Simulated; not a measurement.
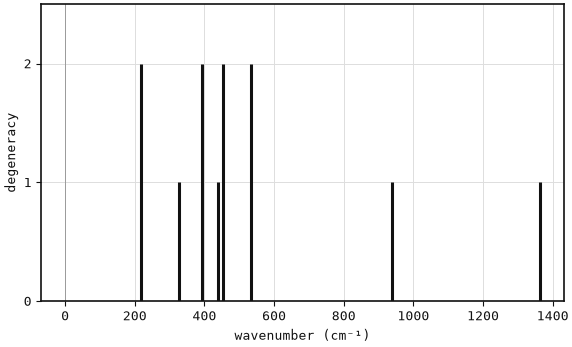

**Figure.** Zone-centre optical phonon frequencies (the three acoustic modes are left out) for Sc₂BC₂, space group I4/mmm (No. 139).

No frequency is imaginary, so the structure is stable to these displacements (zone-boundary modes weren't tested here). The highest mode lies at 1362.9 cm⁻¹. The optical modes lie at 216.5 (×2), 326.8, 393.9 (×2), 438.0, 453.9 (×2), 532.2 (×2), 937.8, 1362.9 cm⁻¹.

How it was computed, with an electronic-structure code: harmonic phonon frequencies at the zone centre with atoms at rest in the given cell, without the long-range term of polar modes, the three translations left out, imaginary frequencies are negative; plane waves with PAW datasets, Γ-centred k mesh. Level: LDA, no spin polarisation.

wave cutoff 420 eV; k mesh 16×16×16; occupations Fermi–Dirac; smearing width 0.15 eV; volume relative to the relaxed cell 0.98; phonon method linear response.

Structure:
```yaml
crystal:
  lattice:
    - [-1.62265, 1.62265, 5.22160]
    - [1.62265, -1.62265, 5.22160]
    - [1.62265, 1.62265, -5.22160]
  atoms:
    - { symbol: Sc, position: [0.34990, 0.34990, 0.00000] }
    - { symbol: Sc, position: [0.65010, 0.65010, 0.00000] }
    - { symbol: B, position: [0.00000, 0.00000, 0.00000] }
    - { symbol: C, position: [0.14045, 0.14045, 0.00000] }
    - { symbol: C, position: [0.85955, 0.85955, 0.00000] }
```

Keep in mind: metal sensitive to the k mesh.

Time and hardware: the LDA phonon run behind this needed 11 min of wall time on one thread of Intel Xeon 6975P-C (Granite Rapids), with a peak memory of 2.4 GiB. Launch command: `dft run input.yaml --threads 1 --pin off --max-ram 3072MiB --backend cpu --events-out ev --progress --plain --runs-dir out`. The host was shared, and the program was a development build.
